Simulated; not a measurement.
# ZrNH₂ (doublet): wB97M-V, B2PLYP, RPA-PBE over vertical spin and charge gaps and displaced geometries, def2-SVP

How well do these functionals follow the top wave-function level for ZrNH₂ (doublet) over vertical spin and charge gaps and displaced geometries?

Program: an electronic-structure code, Gaussian basis. Level of theory: def2-SVP, all electrons in the functionals, frozen cores in the correlation of double hybrids and RPA. These are calculated values, not measurements.

To be run: wB97M-V, B2PLYP, RPA-PBE, at charge 0, doublet; charge 0, quartet; charge 1, singlet; charge 1, triplet; displaced geometry v1; displaced geometry v2.

22 further runs of the same task are left out: 5 for a known fault of the program, 4 that didn't finish, 13 set aside as unsound or not needed. Runs told in other sessions of the task aren't counted.

## (1) The system

The geometry is a PBE0/def2-TZVP stationary point (not a proven minimum). No spin-orbit coupling is included. Elements past krypton take def2 core potentials.

4 atoms, charge 0, spin multiplicity 2.

Atoms are counted from 1 here; the program's logs count them from 0.

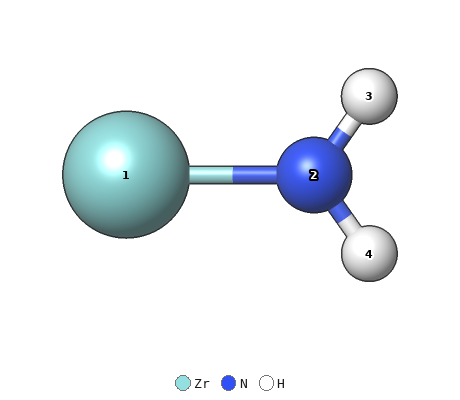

The geometry (zirconium light teal, nitrogen blue, hydrogen white); atoms are numbered from 1 in the order of the file.

No dispersion term is added; wB97M-V holds VV10 nonlocal correlation.

The geometry shown and the zero of energy belong to the point charge 0, doublet. The yardstick, UCCSD(T), and other wave-function levels (R restricted, U unrestricted, valence and pair active spaces) come from earlier runs.

## (2) wB97M-V, charge 0, doublet

The input, in.yaml:

```yaml
crystal:
  periodic: [false, false, false]
  atoms:
    - {symbol: Zr, position_ang: [-0.000357, 0.000000, 0.306596]}
    - {symbol: N, position_ang: [0.003977, -0.000001, -1.672521]}
    - {symbol: H, position_ang: [-0.011471, 0.830703, -2.253332]}
    - {symbol: H, position_ang: [-0.011471, -0.830705, -2.253331]}
basis:
  gaussian: {orbitals: def2-SVP}
magnetization: {spin_polarized: true, initial_magnetization: 1}
hamiltonian: {xc: {name: wB97M-V}}
output: {forces: true, orbitals: {seedname: orbitals}}
```

Launch:

```
$ dft run in.yaml --threads 1 --pin off --events-out ev --progress --plain --max-ram 2393MiB
```

The log of the run, cut to the lines that bear on the results:

```text
Functional definition: wB97M-V
  name "wB97M-V"
  cite "Mardirossian & Head-Gordon, J. Chem. Phys. 144, 214110 (2016) doi:10.1063/1.4952647"
  cite "Becke, J. Chem. Phys. 107, 8554 (1997) doi:10.1063/1.475007"
  cite "Vydrov & Van Voorhis, J. Chem. Phys. 133, 244103 (2010) doi:10.1063/1.3521275"
  # Of w^i u^j: cxij and so on, Table III.
[...]
  gx(w, u) = 1 - cx + cx01*u + cx10*w
  gss(w, u) = css00 + css04*u^4 + css10*w + css20*w^2 + css43*w^4*u^3
  gos(w, u) = cos00 + cos10*w + (cos20 + cos21*u)*w^2 + (cos60 + cos61*u)*w^6
[...]
      + integral(e_c_pw_mod_opposite_spin*gos(b97_w_opposite, b97_u_opposite)) + vv10(b, c)
578 factors; integrals over basis functions are off by at most 9.2e-4 eV
158 factors; integrals over basis functions are off by at most 6.4e-5 eV
[...]
mean field -2796.19907939 eV, -102.7584208358 hartree, gradient 1.7e-10 eV, S^2 0.765480; 5 other end points of the search recorded, 0 dependent functions left out
[...]
reference -2796.19912361 eV, -102.7584224607 hartree; 11, 10 occupied and 44, 45 virtual orbitals, 578 factors
Total energy: -2796.19912361 eV, -102.7584224607 hartree
Atom 0 at    -0.000357     0.000000     0.306596 Å, force     0.006265    -0.000000    -0.074385 eV/Å
Atom 1 at     0.003977    -0.000001    -1.672521 Å, force    -0.016556     0.000000     0.469206 eV/Å
Atom 2 at    -0.011471     0.830703    -2.253332 Å, force     0.005146     0.237934    -0.197411 eV/Å
Atom 3 at    -0.011471    -0.830705    -2.253331 Å, force     0.005146    -0.237935    -0.197411 eV/Å
Dipole moment:    -0.007029    -0.000000    -0.204778 e Å
```

Wall time 3.2 min (1 thread of Arm Neoverse V1, shared host); peak memory 0.29 GiB.

From the report: ⟨S²⟩ of the determinant 0.765 (pure doublet: 0.75).

## (3) wB97M-V, charge 0, quartet

in.yaml: that of step 2 with these lines changed.

```diff
@@ -9,4 +9,4 @@
   gaussian: {orbitals: def2-SVP}
-magnetization: {spin_polarized: true, initial_magnetization: 1}
+magnetization: {spin_polarized: true, initial_magnetization: 3}
 hamiltonian: {xc: {name: wB97M-V}}
-output: {forces: true, orbitals: {seedname: orbitals}}
+output: {orbitals: {seedname: orbitals}}
```

Launched as before.

The log of the run, cut to the lines that bear on the results:

```text
Functional definition: wB97M-V
  name "wB97M-V"
  cite "Mardirossian & Head-Gordon, J. Chem. Phys. 144, 214110 (2016) doi:10.1063/1.4952647"
  cite "Becke, J. Chem. Phys. 107, 8554 (1997) doi:10.1063/1.475007"
  cite "Vydrov & Van Voorhis, J. Chem. Phys. 133, 244103 (2010) doi:10.1063/1.3521275"
  # Of w^i u^j: cxij and so on, Table III.
[...]
  gx(w, u) = 1 - cx + cx01*u + cx10*w
  gss(w, u) = css00 + css04*u^4 + css10*w + css20*w^2 + css43*w^4*u^3
  gos(w, u) = cos00 + cos10*w + (cos20 + cos21*u)*w^2 + (cos60 + cos61*u)*w^6
[...]
      + integral(e_c_pw_mod_opposite_spin*gos(b97_w_opposite, b97_u_opposite)) + vv10(b, c)
595 factors; their error is unknown
158 factors; integrals over basis functions are off by at most 6.4e-5 eV
[...]
mean field -2795.78124970 eV, -102.7430658779 hartree, gradient 9.8e-6 eV, S^2 3.754047; 4 other end points of the search recorded, 0 dependent functions left out
reference -2795.78129224 eV, -102.7430674411 hartree; 12, 9 occupied and 43, 46 virtual orbitals, 595 factors
Total energy: -2795.78129224 eV, -102.7430674411 hartree
```

Wall time 55 s (1 thread of Arm Neoverse V1, shared host); peak memory 0.31 GiB.

From the report: ⟨S²⟩ of the determinant 3.754 (pure quartet: 3.75).

From charge 0, doublet: +9.6 kcal/mol.

## (4) wB97M-V, charge 1, singlet

in.yaml: that of step 3 with these lines changed.

```diff
@@ -9,3 +9,4 @@
   gaussian: {orbitals: def2-SVP}
-magnetization: {spin_polarized: true, initial_magnetization: 3}
+total_charge: 1
+magnetization: {spin_polarized: true, initial_magnetization: 0}
 hamiltonian: {xc: {name: wB97M-V}}
```

Launched as before.

The log of the run, cut to the lines that bear on the results:

```text
Functional definition: wB97M-V
  name "wB97M-V"
  cite "Mardirossian & Head-Gordon, J. Chem. Phys. 144, 214110 (2016) doi:10.1063/1.4952647"
  cite "Becke, J. Chem. Phys. 107, 8554 (1997) doi:10.1063/1.475007"
  cite "Vydrov & Van Voorhis, J. Chem. Phys. 133, 244103 (2010) doi:10.1063/1.3521275"
  # Of w^i u^j: cxij and so on, Table III.
[...]
  gx(w, u) = 1 - cx + cx01*u + cx10*w
  gss(w, u) = css00 + css04*u^4 + css10*w + css20*w^2 + css43*w^4*u^3
  gos(w, u) = cos00 + cos10*w + (cos20 + cos21*u)*w^2 + (cos60 + cos61*u)*w^6
[...]
      + integral(e_c_pw_mod_opposite_spin*gos(b97_w_opposite, b97_u_opposite)) + vv10(b, c)
595 factors; their error is unknown
158 factors; integrals over basis functions are off by at most 6.4e-5 eV
[...]
mean field -2789.98593883 eV, -102.5300921316 hartree, gradient 4.6e-6 eV, S^2 0.977570; 9 other end points of the search recorded, 0 dependent functions left out
reference -2789.98599247 eV, -102.5300941027 hartree; 10, 10 occupied and 45, 45 virtual orbitals, 595 factors
Total energy: -2789.98599247 eV, -102.5300941027 hartree
```

Run time: 1.8 min. Hardware: 1 thread of Arm Neoverse V1, shared host; peak memory 0.3 GiB.

From the report: ⟨S²⟩ of the determinant 0.978 (pure singlet: 0.00). The determinant of wB97M-V (⟨S²⟩ 0.98) is far from a pure spin state, so its energy mixes those of several spin states; that is harmless only where they are near-degenerate.

From charge 0, doublet: +143.3 kcal/mol.

## (5) wB97M-V, charge 1, triplet

in.yaml: that of step 4 with these lines changed.

```diff
@@ -10,3 +10,3 @@
 total_charge: 1
-magnetization: {spin_polarized: true, initial_magnetization: 0}
+magnetization: {spin_polarized: true, initial_magnetization: 2}
 hamiltonian: {xc: {name: wB97M-V}}
```

Same command.

The log of the run, cut to the lines that bear on the results:

```text
Functional definition: wB97M-V
  name "wB97M-V"
  cite "Mardirossian & Head-Gordon, J. Chem. Phys. 144, 214110 (2016) doi:10.1063/1.4952647"
  cite "Becke, J. Chem. Phys. 107, 8554 (1997) doi:10.1063/1.475007"
  cite "Vydrov & Van Voorhis, J. Chem. Phys. 133, 244103 (2010) doi:10.1063/1.3521275"
  # Of w^i u^j: cxij and so on, Table III.
[...]
  gx(w, u) = 1 - cx + cx01*u + cx10*w
  gss(w, u) = css00 + css04*u^4 + css10*w + css20*w^2 + css43*w^4*u^3
  gos(w, u) = cos00 + cos10*w + (cos20 + cos21*u)*w^2 + (cos60 + cos61*u)*w^6
[...]
      + integral(e_c_pw_mod_opposite_spin*gos(b97_w_opposite, b97_u_opposite)) + vv10(b, c)
595 factors; their error is unknown
158 factors; integrals over basis functions are off by at most 6.4e-5 eV
[...]
mean field -2790.19711082 eV, -102.5378525590 hartree, gradient 2.1e-6 eV, S^2 2.004231; 4 other end points of the search recorded, 0 dependent functions left out
reference -2790.19716202 eV, -102.5378544407 hartree; 11, 9 occupied and 44, 46 virtual orbitals, 595 factors
Total energy: -2790.19716202 eV, -102.5378544407 hartree
```

Run time: 54 s. Hardware: 1 thread of Arm Neoverse V1, shared host; peak memory 0.31 GiB.

From the report: ⟨S²⟩ of the determinant 2.004 (pure triplet: 2.00).

From charge 0, doublet: +138.4 kcal/mol.

## (6) wB97M-V, displaced geometry v1

The input, in.yaml:

```yaml
crystal:
  periodic: [false, false, false]
  atoms:
    - {symbol: Zr, position_ang: [-0.000168, 0.001887, 0.308783]}
    - {symbol: N, position_ang: [0.003333, -0.014256, -1.681487]}
    - {symbol: H, position_ang: [0.035849, 0.875758, -2.304911]}
    - {symbol: H, position_ang: [-0.066928, -0.848464, -2.275107]}
basis:
  gaussian: {orbitals: def2-SVP}
magnetization: {spin_polarized: true, initial_magnetization: 1}
hamiltonian: {xc: {name: wB97M-V}}
output: {forces: true, orbitals: {seedname: orbitals}}
```

The command is unchanged.

The log of the run, cut to the lines that bear on the results:

```text
Functional definition: wB97M-V
  name "wB97M-V"
  cite "Mardirossian & Head-Gordon, J. Chem. Phys. 144, 214110 (2016) doi:10.1063/1.4952647"
  cite "Becke, J. Chem. Phys. 107, 8554 (1997) doi:10.1063/1.475007"
  cite "Vydrov & Van Voorhis, J. Chem. Phys. 133, 244103 (2010) doi:10.1063/1.3521275"
  # Of w^i u^j: cxij and so on, Table III.
[...]
  gx(w, u) = 1 - cx + cx01*u + cx10*w
  gss(w, u) = css00 + css04*u^4 + css10*w + css20*w^2 + css43*w^4*u^3
  gos(w, u) = cos00 + cos10*w + (cos20 + cos21*u)*w^2 + (cos60 + cos61*u)*w^6
[...]
      + integral(e_c_pw_mod_opposite_spin*gos(b97_w_opposite, b97_u_opposite)) + vv10(b, c)
577 factors; integrals over basis functions are off by at most 1.1e-3 eV
158 factors; integrals over basis functions are off by at most 6.4e-5 eV
[...]
mean field -2796.11276822 eV, -102.7552489588 hartree, gradient 2.3e-10 eV, S^2 0.766364; 6 other end points of the search recorded, 0 dependent functions left out
[...]
reference -2796.11281246 eV, -102.7552505846 hartree; 11, 10 occupied and 44, 45 virtual orbitals, 577 factors
Total energy: -2796.11281246 eV, -102.7552505846 hartree
Atom 0 at    -0.000168     0.001887     0.308783 Å, force     0.008473     0.019969    -0.369740 eV/Å
Atom 1 at     0.003333    -0.014256    -1.681487 Å, force     0.026728     1.719878    -1.063116 eV/Å
Atom 2 at     0.035849     0.875758    -2.304911 Å, force    -0.064366    -1.981509     1.353003 eV/Å
Atom 3 at    -0.066928    -0.848464    -2.275107 Å, force     0.029165     0.241662     0.079853 eV/Å
Dipole moment:    -0.008834     0.007005    -0.210544 e Å
```

Run time: 6.7 min. Hardware: 1 thread of Arm Neoverse V1, shared host; peak memory 0.31 GiB.

From the report: ⟨S²⟩ of the determinant 0.766 (pure doublet: 0.75).

From charge 0, doublet: +2.0 kcal/mol.

## (7) wB97M-V, displaced geometry v2

The input, in.yaml:

```yaml
crystal:
  periodic: [false, false, false]
  atoms:
    - {symbol: Zr, position_ang: [0.022054, -0.000122, 0.304847]}
    - {symbol: N, position_ang: [-0.138486, 0.008251, -1.662676]}
    - {symbol: H, position_ang: [-0.077314, 0.806531, -2.251668]}
    - {symbol: H, position_ang: [0.005795, -0.910147, -2.233453]}
basis:
  gaussian: {orbitals: def2-SVP}
magnetization: {spin_polarized: true, initial_magnetization: 1}
hamiltonian: {xc: {name: wB97M-V}}
output: {orbitals: {seedname: orbitals}}
```

The command is unchanged.

The log of the run, cut to the lines that bear on the results:

```text
Functional definition: wB97M-V
  name "wB97M-V"
  cite "Mardirossian & Head-Gordon, J. Chem. Phys. 144, 214110 (2016) doi:10.1063/1.4952647"
  cite "Becke, J. Chem. Phys. 107, 8554 (1997) doi:10.1063/1.475007"
  cite "Vydrov & Van Voorhis, J. Chem. Phys. 133, 244103 (2010) doi:10.1063/1.3521275"
  # Of w^i u^j: cxij and so on, Table III.
[...]
  gx(w, u) = 1 - cx + cx01*u + cx10*w
  gss(w, u) = css00 + css04*u^4 + css10*w + css20*w^2 + css43*w^4*u^3
  gos(w, u) = cos00 + cos10*w + (cos20 + cos21*u)*w^2 + (cos60 + cos61*u)*w^6
[...]
      + integral(e_c_pw_mod_opposite_spin*gos(b97_w_opposite, b97_u_opposite)) + vv10(b, c)
595 factors; their error is unknown
158 factors; integrals over basis functions are off by at most 6.2e-5 eV
[...]
mean field -2796.07860187 eV, -102.7539933686 hartree, gradient 1.5e-6 eV, S^2 0.764834; 6 other end points of the search recorded, 0 dependent functions left out
reference -2796.07864640 eV, -102.7539950049 hartree; 11, 10 occupied and 44, 45 virtual orbitals, 595 factors
Total energy: -2796.07864640 eV, -102.7539950049 hartree
```

It took 3.2 min on 1 thread of Arm Neoverse V1, shared host; peak memory 0.31 GiB.

From the report: ⟨S²⟩ of the determinant 0.765 (pure doublet: 0.75).

From charge 0, doublet: +2.8 kcal/mol.

## (8) B2PLYP, charge 0, doublet

The input, in.yaml:

```yaml
crystal:
  periodic: [false, false, false]
  atoms:
    - {symbol: Zr, position_ang: [-0.000357, 0.000000, 0.306596]}
    - {symbol: N, position_ang: [0.003977, -0.000001, -1.672521]}
    - {symbol: H, position_ang: [-0.011471, 0.830703, -2.253332]}
    - {symbol: H, position_ang: [-0.011471, -0.830705, -2.253331]}
basis:
  gaussian: {orbitals: def2-SVP}
magnetization: {spin_polarized: true, initial_magnetization: 1}
hamiltonian: {xc: {name: B2PLYP}}
correlation: {electrons: outside_noble_gas}
```

Launched as before.

The log of the run, cut to the lines that bear on the results:

```text
Functional definition: B2PLYP
  name "B2PLYP"
  cite "Grimme, J. Chem. Phys. 124, 034108 (2006) doi:10.1063/1.2148954"
  cite "Becke, Phys. Rev. A 38, 3098 (1988) doi:10.1103/PhysRevA.38.3098"
  cite "Lee, Yang & Parr, Phys. Rev. B 37, 785 (1988) doi:10.1103/PhysRevB.37.785"
[...]
578 factors; integrals over basis functions are off by at most 9.2e-4 eV
[...]
mean field -2791.02611595 eV, -102.5683179356 hartree, gradient 2.8e-10 eV, S^2 0.825727; 6 other end points of the search recorded, 0 dependent functions left out
5 core orbitals not correlated: weight in the atoms' cores, before any rotation towards them, 0.989 or more for the frozen orbitals, at most 0.007 for the correlated occupied ones
reference -2791.02623830 eV, -102.5683224320 hartree; 6, 5 occupied and 44, 45 virtual orbitals, 578 factors
second order -8.18707369 eV of doubles, -0.00000000 eV of singles
Total energy: -2793.23674820 eV, -102.6495571724 hartree
```

Run time: 49 s. Hardware: 1 thread of Arm Neoverse V1, shared host.

From the report: ⟨S²⟩ of the determinant 0.826 (pure doublet: 0.75).

## (9) B2PLYP, charge 0, quartet

in.yaml: that of step 8 with these lines changed.

```diff
@@ -9,3 +9,3 @@
   gaussian: {orbitals: def2-SVP}
-magnetization: {spin_polarized: true, initial_magnetization: 1}
+magnetization: {spin_polarized: true, initial_magnetization: 3}
 hamiltonian: {xc: {name: B2PLYP}}
```

Same command.

The log of the run, cut to the lines that bear on the results:

```text
Functional definition: B2PLYP
  name "B2PLYP"
  cite "Grimme, J. Chem. Phys. 124, 034108 (2006) doi:10.1063/1.2148954"
  cite "Becke, Phys. Rev. A 38, 3098 (1988) doi:10.1103/PhysRevA.38.3098"
  cite "Lee, Yang & Parr, Phys. Rev. B 37, 785 (1988) doi:10.1103/PhysRevB.37.785"
[...]
578 factors; integrals over basis functions are off by at most 9.2e-4 eV
[...]
mean field -2790.86306093 eV, -102.5623257742 hartree, gradient 2.8e-6 eV, S^2 3.754928; 7 other end points of the search recorded, 0 dependent functions left out
5 core orbitals not correlated: weight in the atoms' cores, before any rotation towards them, 0.986 or more for the frozen orbitals, at most 0.011 for the correlated occupied ones
reference -2790.86318978 eV, -102.5623305094 hartree; 7, 4 occupied and 43, 46 virtual orbitals, 578 factors
second order -7.48709410 eV of doubles, -0.00000000 eV of singles
Total energy: -2792.88470519 eV, -102.6366198304 hartree
```

It took 29 s on 1 thread of Arm Neoverse V1, shared host.

From the report: ⟨S²⟩ of the determinant 3.755 (pure quartet: 3.75).

From charge 0, doublet: +8.1 kcal/mol.

## (10) B2PLYP, charge 1, singlet

in.yaml: that of step 9 with these lines changed.

```diff
@@ -9,3 +9,4 @@
   gaussian: {orbitals: def2-SVP}
-magnetization: {spin_polarized: true, initial_magnetization: 3}
+total_charge: 1
+magnetization: {spin_polarized: true, initial_magnetization: 0}
 hamiltonian: {xc: {name: B2PLYP}}
```

Launched as before.

The log of the run, cut to the lines that bear on the results:

```text
Functional definition: B2PLYP
  name "B2PLYP"
  cite "Grimme, J. Chem. Phys. 124, 034108 (2006) doi:10.1063/1.2148954"
  cite "Becke, Phys. Rev. A 38, 3098 (1988) doi:10.1103/PhysRevA.38.3098"
  cite "Lee, Yang & Parr, Phys. Rev. B 37, 785 (1988) doi:10.1103/PhysRevB.37.785"
[...]
578 factors; integrals over basis functions are off by at most 9.2e-4 eV
[...]
mean field -2785.12724118 eV, -102.3515382864 hartree, gradient 2.5e-6 eV, S^2 1.000766; 11 other end points of the search recorded, 0 dependent functions left out
5 core orbitals not correlated: weight in the atoms' cores, before any rotation towards them, 0.991 or more for the frozen orbitals, at most 0.006 for the correlated occupied ones
reference -2785.12737350 eV, -102.3515431489 hartree; 5, 5 occupied and 45, 45 virtual orbitals, 578 factors
second order -7.63977744 eV of doubles, -0.00000000 eV of singles
Total energy: -2787.19011341 eV, -102.4273474423 hartree
```

Run time: 32 s. Hardware: 1 thread of Arm Neoverse V1, shared host.

From the report: ⟨S²⟩ of the determinant 1.001 (pure singlet: 0.00). The determinant of B2PLYP (⟨S²⟩ 1.00) is far from a pure spin state, so its energy mixes those of several spin states; that is harmless only where they are near-degenerate.

From charge 0, doublet: +139.4 kcal/mol.

## (11) B2PLYP, charge 1, triplet

in.yaml: that of step 10 with these lines changed.

```diff
@@ -10,3 +10,3 @@
 total_charge: 1
-magnetization: {spin_polarized: true, initial_magnetization: 0}
+magnetization: {spin_polarized: true, initial_magnetization: 2}
 hamiltonian: {xc: {name: B2PLYP}}
```

The command is unchanged.

The log of the run, cut to the lines that bear on the results:

```text
Functional definition: B2PLYP
  name "B2PLYP"
  cite "Grimme, J. Chem. Phys. 124, 034108 (2006) doi:10.1063/1.2148954"
  cite "Becke, Phys. Rev. A 38, 3098 (1988) doi:10.1103/PhysRevA.38.3098"
  cite "Lee, Yang & Parr, Phys. Rev. B 37, 785 (1988) doi:10.1103/PhysRevB.37.785"
[...]
578 factors; integrals over basis functions are off by at most 9.2e-4 eV
[...]
mean field -2785.39840396 eV, -102.3615033348 hartree, gradient 1.9e-6 eV, S^2 2.007726; 6 other end points of the search recorded, 0 dependent functions left out
5 core orbitals not correlated: weight in the atoms' cores, before any rotation towards them, 0.990 or more for the frozen orbitals, at most 0.007 for the correlated occupied ones
reference -2785.39853522 eV, -102.3615081582 hartree; 6, 4 occupied and 44, 46 virtual orbitals, 578 factors
second order -7.48249770 eV of doubles, -0.00000000 eV of singles
Total energy: -2787.41880960 eV, -102.4357518723 hartree
```

It took 17 s on 1 thread of Arm Neoverse V1, shared host.

From the report: ⟨S²⟩ of the determinant 2.008 (pure triplet: 2.00).

From charge 0, doublet: +134.2 kcal/mol.

## (12) B2PLYP, displaced geometry v1

The input, in.yaml:

```yaml
crystal:
  periodic: [false, false, false]
  atoms:
    - {symbol: Zr, position_ang: [-0.000168, 0.001887, 0.308783]}
    - {symbol: N, position_ang: [0.003333, -0.014256, -1.681487]}
    - {symbol: H, position_ang: [0.035849, 0.875758, -2.304911]}
    - {symbol: H, position_ang: [-0.066928, -0.848464, -2.275107]}
basis:
  gaussian: {orbitals: def2-SVP}
magnetization: {spin_polarized: true, initial_magnetization: 1}
hamiltonian: {xc: {name: B2PLYP}}
correlation: {electrons: outside_noble_gas}
```

Same command.

The log of the run, cut to the lines that bear on the results:

```text
Functional definition: B2PLYP
  name "B2PLYP"
  cite "Grimme, J. Chem. Phys. 124, 034108 (2006) doi:10.1063/1.2148954"
  cite "Becke, Phys. Rev. A 38, 3098 (1988) doi:10.1103/PhysRevA.38.3098"
  cite "Lee, Yang & Parr, Phys. Rev. B 37, 785 (1988) doi:10.1103/PhysRevB.37.785"
[...]
577 factors; integrals over basis functions are off by at most 1.1e-3 eV
[...]
mean field -2790.91819341 eV, -102.5643518557 hartree, gradient 2.1e-10 eV, S^2 0.831863; 6 other end points of the search recorded, 0 dependent functions left out
5 core orbitals not correlated: weight in the atoms' cores, before any rotation towards them, 0.990 or more for the frozen orbitals, at most 0.007 for the correlated occupied ones
reference -2790.91831653 eV, -102.5643563801 hartree; 6, 5 occupied and 44, 45 virtual orbitals, 577 factors
second order -8.27997836 eV of doubles, -0.00000000 eV of singles
Total energy: -2793.15391069 eV, -102.6465129500 hartree
```

Wall time 57 s (1 thread of Arm Neoverse V1, shared host).

From the report: ⟨S²⟩ of the determinant 0.832 (pure doublet: 0.75).

From charge 0, doublet: +1.9 kcal/mol.

[end of part 1 of 2]
